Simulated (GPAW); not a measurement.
System: CaNi₂, space group Fd-3m (No. 227).

Starting cell:
```yaml
crystal:
  lattice:
    - [0.00000, 3.56266, 3.56266]
    - [3.56266, 0.00000, 3.56266]
    - [3.56266, 3.56266, 0.00000]
  atoms:
    - { symbol: Ni, position: [0.62500, 0.62500, 0.12500] }
    - { symbol: Ni, position: [0.62500, 0.12500, 0.62500] }
    - { symbol: Ni, position: [0.62500, 0.62500, 0.62500] }
    - { symbol: Ni, position: [0.12500, 0.62500, 0.62500] }
    - { symbol: Ca, position: [0.25000, 0.25000, 0.25000] }
    - { symbol: Ca, position: [0.00000, 0.00000, 0.00000] }
```

Method: PAW DFT in plane waves, on a grid or in atomic orbitals, collinear spins; energies at scaled volumes of the given cell, shape and fractions fixed, counted from the fit's minimum, third-order Birch-Murnaghan fit (GPAW 26.7.0). Level: PBE, collinear spin.

- k mesh: 4×4×4
- occupations: Fermi–Dirac
- smearing width: 0.05 eV
- potentials: GPAW PAW data sets (gpaw data 1.2.1)
- wave cutoff: 600 eV
- program settings: basis pw

Predict the energy and pressure against volume. The volume takes the values 14.17, 14.47, 14.77, 15.07, 15.37, 15.68, 15.98 Å³/atom.

A third-order Birch–Murnaghan fit gives V0 = 15.58 Å³/atom, B0 = 95.3 GPa and B′ = 4.3. The energy is 45.29 meV/atom at volume 14.17 Å³/atom and 2.82 meV/atom at 15.98 Å³/atom; the lowest computed point is at volume 15.68 Å³/atom (0.16 meV/atom). The pressure falls from 11.11 GPa at volume 14.17 Å³/atom to −2.29 GPa at 15.98 Å³/atom, and changes sign near 15.58 Å³/atom.

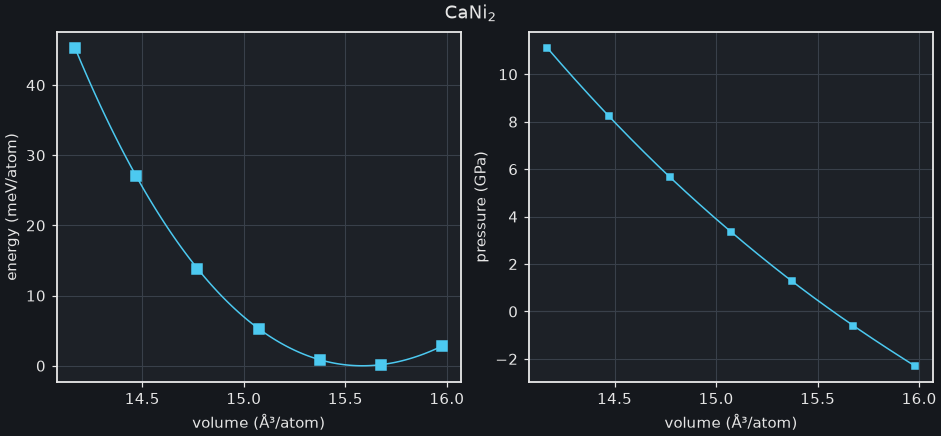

Note: coarse k mesh.

Cost: the PBE equation of state behind this (6 atoms in its input) took 15 min on one thread of Intel Xeon Platinum 8488C (Sapphire Rapids). The host was shared with other jobs, which can slow a run.
